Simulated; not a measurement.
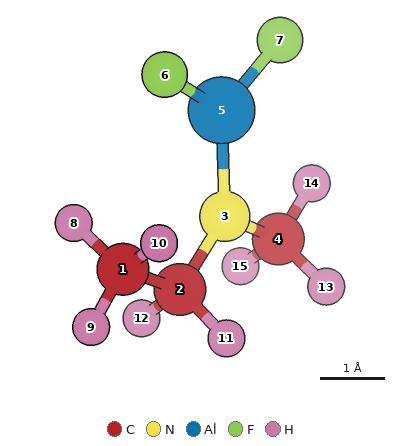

Figure 1. The input geometry (ball-and-stick view, seen at a tilt; atoms are numbered from 1 in the order of the input). Sticks mark near contacts. Bond lengths as drawn: Al–F 1.64 Å, Al–N 1.76 Å, C–C 1.51 Å, C–H 1.09 to 1.10 Å and C–N 1.45 Å.

# Run report: C3H8AlF2N, molecular dynamics (part 1 of 2)

C3H8AlF2N, SMILES CC[N](C)[Al]([F])[F], computed with RKS BLYP-d3bj/def2-SVP.

The geometry comes from this level: PBE0-D4/def2-TZVP. Figures and captions count atoms from 1; the log counts them from 0 in places.

### Output
```
Functional definition: BLYP
  name "BLYP"
  cite "Becke, Phys. Rev. A 38, 3098 (1988) doi:10.1103/PhysRevA.38.3098"
  cite "Lee, Yang & Parr, Phys. Rev. B 37, 785 (1988) doi:10.1103/PhysRevB.37.785"
  parameter beta = 0.0042
  parameter a = 0.04918
  parameter b = 0.132
  parameter c = 0.2533
  parameter d = 0.349
  exchange = b88_x(beta = beta)
  correlation = lyp_c(a = a, b = b, c = c, d = d)
1599 factors; their error is unknown
mean field evaluation 1: about -16735.0128 eV, gradient 9.3e1 eV
mean field evaluation 2: about -16673.6116 eV, gradient 1.8e2 eV
mean field evaluation 4: about -16753.6603 eV, gradient 1.5e1 eV
mean field evaluation 8: about -16754.0332 eV, gradient 2.7e-1 eV
mean field evaluation 16: about -16753.9386 eV, gradient 3.2e-3 eV
mean field -16753.93856800 eV, -615.6958861466 hartree, gradient 5.6e-5 eV, S^2 0.000000; 0 other end points of the search recorded, 0 dependent functions left out
the calculation of the forces begins
reference -16753.93892621 eV, -615.6958993104 hartree; 32, 32 occupied and 110, 110 virtual orbitals, 1599 factors
md step     0: t =     0.00 fs  T =  1500.0 K  F+E_penalty+E_count = -16754.62810342 eV  E_kin = 2.520570 eV  conserved = -16752.10753344 eV  (30 SCF iters)
these checks for a lower state are left out or cut short: starts, cluster_reference, orbital_swaps, neighbouring_geometries, increment
1599 factors; their error is unknown
mean field -16753.20171714 eV, -615.6688073768 hartree, gradient 9.0e-6 eV, S^2 0.000000; 0 other end points of the search recorded, 0 dependent functions left out
the calculation of the forces begins
reference -16753.20207971 eV, -615.6688207011 hartree; 32, 32 occupied and 110, 110 virtual orbitals, 1599 factors
md step     1: t =     2.00 fs  T =  1190.2 K  F+E_penalty+E_count = -16753.88705440 eV  E_kin = 1.999917 eV  conserved = -16751.88717841 eV  (31 SCF iters, 5 dispersion substeps)
[... from here on the SCF iterations and repeated set-up lines of each step are left out, up to the last step ...]
md step     2: t =     4.00 fs  T =   927.4 K  F+E_penalty+E_count = -16753.47331829 eV  E_kin = 1.558440 eV  conserved = -16751.91523172 eV  (31 SCF iters, 5 dispersion substeps)
md step     3: t =     6.00 fs  T =   973.0 K  F+E_penalty+E_count = -16753.56178710 eV  E_kin = 1.634962 eV  conserved = -16751.92792870 eV  (31 SCF iters, 5 dispersion substeps)
md step     4: t =     8.00 fs  T =   989.2 K  F+E_penalty+E_count = -16753.66949832 eV  E_kin = 1.662243 eV  conserved = -16752.00959892 eV  (30 SCF iters, 5 dispersion substeps)
md step     5: t =    10.00 fs  T =   999.6 K  F+E_penalty+E_count = -16753.44347149 eV  E_kin = 1.679735 eV  conserved = -16751.76779469 eV  (31 SCF iters, 5 dispersion substeps)
md step     6: t =    12.00 fs  T =  1283.0 K  F+E_penalty+E_count = -16754.07180758 eV  E_kin = 2.155857 eV  conserved = -16751.92246977 eV  (30 SCF iters, 5 dispersion substeps)
md step     7: t =    14.00 fs  T =   920.8 K  F+E_penalty+E_count = -16753.35944388 eV  E_kin = 1.547279 eV  conserved = -16751.82133169 eV  (30 SCF iters, 5 dispersion substeps)
md step     8: t =    16.00 fs  T =   727.8 K  F+E_penalty+E_count = -16753.01785348 eV  E_kin = 1.222957 eV  conserved = -16751.80645968 eV  (31 SCF iters, 5 dispersion substeps)
md step     9: t =    18.00 fs  T =   800.8 K  F+E_penalty+E_count = -16753.17706909 eV  E_kin = 1.345642 eV  conserved = -16751.84574698 eV  (31 SCF iters, 5 dispersion substeps)
md step    10: t =    20.00 fs  T =   864.1 K  F+E_penalty+E_count = -16753.33752045 eV  E_kin = 1.452047 eV  conserved = -16751.90332695 eV  (31 SCF iters, 5 dispersion substeps)
md step    11: t =    22.00 fs  T =   780.0 K  F+E_penalty+E_count = -16752.94518491 eV  E_kin = 1.310614 eV  conserved = -16751.65639951 eV  (31 SCF iters, 5 dispersion substeps)
md step    12: t =    24.00 fs  T =  1044.9 K  F+E_penalty+E_count = -16753.50970302 eV  E_kin = 1.755841 eV  conserved = -16751.78070040 eV  (31 SCF iters, 5 dispersion substeps)
md step    13: t =    26.00 fs  T =   739.1 K  F+E_penalty+E_count = -16752.89692781 eV  E_kin = 1.242047 eV  conserved = -16751.68702262 eV  (31 SCF iters, 5 dispersion substeps)
md step    14: t =    28.00 fs  T =   522.3 K  F+E_penalty+E_count = -16752.50759836 eV  E_kin = 0.877609 eV  conserved = -16751.66631712 eV  (32 SCF iters, 5 dispersion substeps)
md step    15: t =    30.00 fs  T =   645.3 K  F+E_penalty+E_count = -16752.72044610 eV  E_kin = 1.084338 eV  conserved = -16751.67685334 eV  (32 SCF iters, 5 dispersion substeps)
md step    16: t =    32.00 fs  T =   931.3 K  F+E_penalty+E_count = -16753.34347616 eV  E_kin = 1.564941 eV  conserved = -16751.82587354 eV  (32 SCF iters, 5 dispersion substeps)
md step    17: t =    34.00 fs  T =   691.1 K  F+E_penalty+E_count = -16752.34955730 eV  E_kin = 1.161296 eV  conserved = -16751.24284297 eV  (30 SCF iters, 5 dispersion substeps)
md step    18: t =    36.00 fs  T =  1270.7 K  F+E_penalty+E_count = -16753.56143806 eV  E_kin = 2.135231 eV  conserved = -16751.49027602 eV  (38 SCF iters, 5 dispersion substeps)
md step    19: t =    38.00 fs  T =   858.7 K  F+E_penalty+E_count = -16752.71108676 eV  E_kin = 1.443014 eV  conserved = -16751.34278018 eV  (32 SCF iters, 5 dispersion substeps)
md step    20: t =    40.00 fs  T =   691.2 K  F+E_penalty+E_count = -16752.42359137 eV  E_kin = 1.161538 eV  conserved = -16751.34497672 eV  (31 SCF iters, 5 dispersion substeps)
md step    21: t =    42.00 fs  T =   771.4 K  F+E_penalty+E_count = -16752.60218633 eV  E_kin = 1.296305 eV  conserved = -16751.39713453 eV  (31 SCF iters, 5 dispersion substeps)
md step    22: t =    44.00 fs  T =   970.0 K  F+E_penalty+E_count = -16752.85900601 eV  E_kin = 1.629921 eV  conserved = -16751.33087957 eV  (30 SCF iters, 5 dispersion substeps)
md step    23: t =    46.00 fs  T =  1133.5 K  F+E_penalty+E_count = -16753.47761007 eV  E_kin = 1.904689 eV  conserved = -16751.68801925 eV  (30 SCF iters, 5 dispersion substeps)
md step    24: t =    48.00 fs  T =   984.3 K  F+E_penalty+E_count = -16752.28588740 eV  E_kin = 1.653956 eV  conserved = -16750.76087297 eV  (30 SCF iters, 5 dispersion substeps)
md step    25: t =    50.00 fs  T =  1760.5 K  F+E_penalty+E_count = -16752.96588508 eV  E_kin = 2.958276 eV  conserved = -16750.15510482 eV  (36 SCF iters, 5 dispersion substeps)
md step    26: t =    52.00 fs  T =  1273.7 K  F+E_penalty+E_count = -16752.14035411 eV  E_kin = 2.140306 eV  conserved = -16750.16802204 eV  (31 SCF iters, 7 dispersion substeps)
md step    27: t =    54.00 fs  T =   821.6 K  F+E_penalty+E_count = -16751.27531848 eV  E_kin = 1.380659 eV  conserved = -16750.07703486 eV  (33 SCF iters, 7 dispersion substeps)
md step    28: t =    56.00 fs  T =   853.3 K  F+E_penalty+E_count = -16751.39658739 eV  E_kin = 1.433896 eV  conserved = -16750.15712172 eV  (33 SCF iters, 7 dispersion substeps)
md step    29: t =    58.00 fs  T =  1045.5 K  F+E_penalty+E_count = -16751.69128617 eV  E_kin = 1.756812 eV  conserved = -16750.14317764 eV  (31 SCF iters, 7 dispersion substeps)
md step    30: t =    60.00 fs  T =  1344.4 K  F+E_penalty+E_count = -16752.09675500 eV  E_kin = 2.259079 eV  conserved = -16750.06489406 eV  (31 SCF iters, 7 dispersion substeps)
md step    31: t =    62.00 fs  T =  2114.2 K  F+E_penalty+E_count = -16753.51803473 eV  E_kin = 3.552679 eV  conserved = -16750.21959097 eV  (30 SCF iters, 7 dispersion substeps)
md step    32: t =    64.00 fs  T =  1069.1 K  F+E_penalty+E_count = -16752.09549860 eV  E_kin = 1.796495 eV  conserved = -16750.57769183 eV  (38 SCF iters, 7 dispersion substeps)
md step    33: t =    66.00 fs  T =  1382.9 K  F+E_penalty+E_count = -16753.49360499 eV  E_kin = 2.323783 eV  conserved = -16751.46768384 eV  (38 SCF iters, 7 dispersion substeps)
md step    34: t =    68.00 fs  T =  1203.1 K  F+E_penalty+E_count = -16753.06300588 eV  E_kin = 2.021713 eV  conserved = -16751.35963493 eV  (31 SCF iters, 7 dispersion substeps)
md step    35: t =    70.00 fs  T =   809.2 K  F+E_penalty+E_count = -16752.30460356 eV  E_kin = 1.359750 eV  conserved = -16751.27944957 eV  (30 SCF iters, 7 dispersion substeps)
md step    36: t =    72.00 fs  T =   853.6 K  F+E_penalty+E_count = -16752.37402673 eV  E_kin = 1.434345 eV  conserved = -16751.28822520 eV  (31 SCF iters, 7 dispersion substeps)
md step    37: t =    74.00 fs  T =  1266.8 K  F+E_penalty+E_count = -16753.14193766 eV  E_kin = 2.128627 eV  conserved = -16751.38024606 eV  (30 SCF iters, 7 dispersion substeps)
md step    38: t =    76.00 fs  T =  1432.4 K  F+E_penalty+E_count = -16753.46937027 eV  E_kin = 2.406926 eV  conserved = -16751.45311620 eV  (31 SCF iters, 7 dispersion substeps)
md step    39: t =    78.00 fs  T =  1052.6 K  F+E_penalty+E_count = -16751.42214838 eV  E_kin = 1.768721 eV  conserved = -16750.06610626 eV  (32 SCF iters, 7 dispersion substeps)
md step    40: t =    80.00 fs  T =  2757.9 K  F+E_penalty+E_count = -16752.73196747 eV  E_kin = 4.634385 eV  conserved = -16748.54419477 eV  (36 SCF iters, 7 dispersion substeps)
md step    41: t =    82.00 fs  T =  1810.6 K  F+E_penalty+E_count = -16751.02669558 eV  E_kin = 3.042457 eV  conserved = -16748.46984297 eV  (38 SCF iters, 9 dispersion substeps)
md step    42: t =    84.00 fs  T =  1381.3 K  F+E_penalty+E_count = -16750.35743113 eV  E_kin = 2.321041 eV  conserved = -16748.54859052 eV  (33 SCF iters, 9 dispersion substeps)
md step    43: t =    86.00 fs  T =  1052.7 K  F+E_penalty+E_count = -16749.74954451 eV  E_kin = 1.768978 eV  conserved = -16748.51309996 eV  (34 SCF iters, 9 dispersion substeps)
md step    44: t =    88.00 fs  T =   965.6 K  F+E_penalty+E_count = -16749.66349693 eV  E_kin = 1.622645 eV  conserved = -16748.59057103 eV  (34 SCF iters, 9 dispersion substeps)
md step    45: t =    90.00 fs  T =   889.6 K  F+E_penalty+E_count = -16749.45668971 eV  E_kin = 1.494901 eV  conserved = -16748.52768815 eV  (34 SCF iters, 9 dispersion substeps)
md step    46: t =    92.00 fs  T =   840.4 K  F+E_penalty+E_count = -16749.35606621 eV  E_kin = 1.412185 eV  conserved = -16748.52527165 eV  (34 SCF iters, 9 dispersion substeps)
md step    47: t =    94.00 fs  T =   971.5 K  F+E_penalty+E_count = -16749.58219808 eV  E_kin = 1.632471 eV  conserved = -16748.54777916 eV  (34 SCF iters, 9 dispersion substeps)
md step    48: t =    96.00 fs  T =  1025.7 K  F+E_penalty+E_count = -16749.67755811 eV  E_kin = 1.723598 eV  conserved = -16748.57074397 eV  (34 SCF iters, 9 dispersion substeps)
md step    49: t =    98.00 fs  T =  1103.8 K  F+E_penalty+E_count = -16749.73046109 eV  E_kin = 1.854806 eV  conserved = -16748.51272017 eV  (34 SCF iters, 9 dispersion substeps)
these checks for a lower state are left out or cut short: starts, cluster_reference, orbital_swaps, neighbouring_geometries, increment
1599 factors; their error is unknown
mean field -16749.40049282 eV, -615.5291149596 hartree, gradient 9.3e-6 eV, S^2 0.000000; 0 other end points of the search recorded, 0 dependent functions left out
the calculation of the forces begins
reference -16749.40087382 eV, -615.5291289613 hartree; 32, 32 occupied and 110, 110 virtual orbitals, 1599 factors
1599 factors; their error is unknown
mean field -16749.40049282 eV, -615.5291149596 hartree, gradient 1.8e-5 eV, S^2 0.000000; 1 other end points of the search recorded, 0 dependent functions left out
the calculation of the forces begins
reference -16749.40087382 eV, -615.5291289613 hartree; 32, 32 occupied and 110, 110 virtual orbitals, 1599 factors
md step    50: t =   100.00 fs  T =  1322.3 K  F+E_penalty+E_count = -16750.10117574 eV  E_kin = 2.222045 eV  conserved = -16748.53952391 eV  (34 SCF iters, 9 dispersion substeps)
```

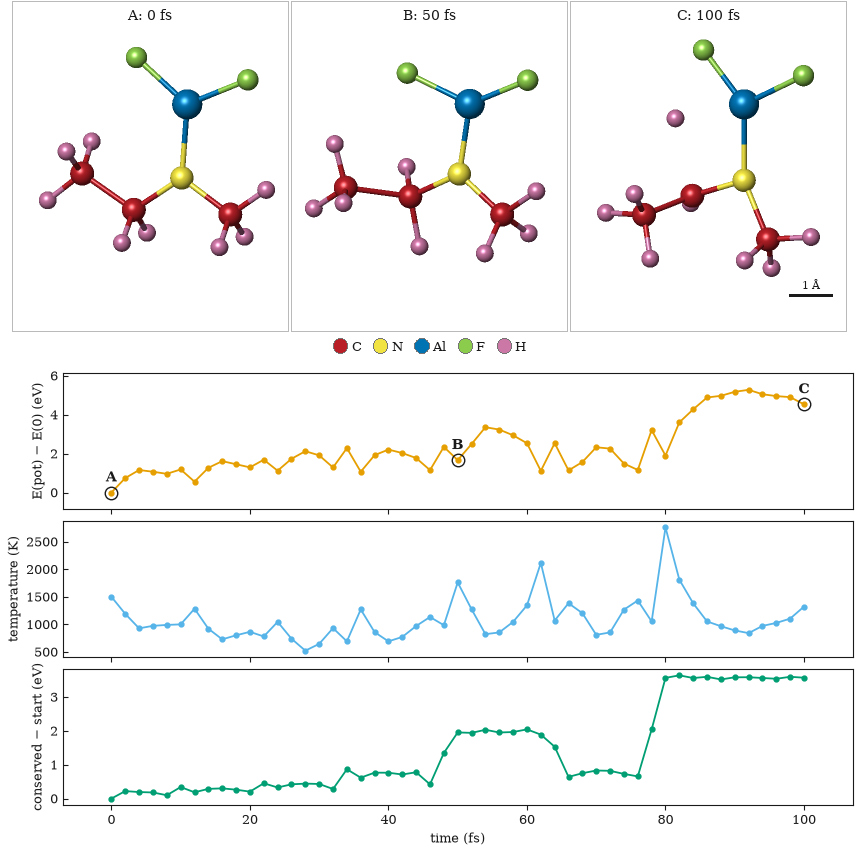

Figure 2. Frames of the molecular dynamics (ball-and-stick, seen at a tilt) above the curves, on which the letters mark them. The trajectory kept here has 51 frames over 100 fs. The temperature starts at 1500 K, ranges from 522 to 2758 K and averages 1246 K over the second half. The potential energy ends 4.527 eV above its first value. The conserved quantity stays within 3.6 eV. After an unweighted best fit of the last frame on the first, the root-mean-square displacement is 1.40 Å, and H12 has moved furthest (2.54 Å).

Time and hardware: the run behind this (15 atoms in its input) took 65 s of wall time on 4 threads of Intel Xeon Platinum 8488C. Launch command: `dft run in.yaml --threads 4 --pin off --events-out ev --progress --plain --max-ram 11315MiB`. The host was shared, so the time is rough. The program was a development build.
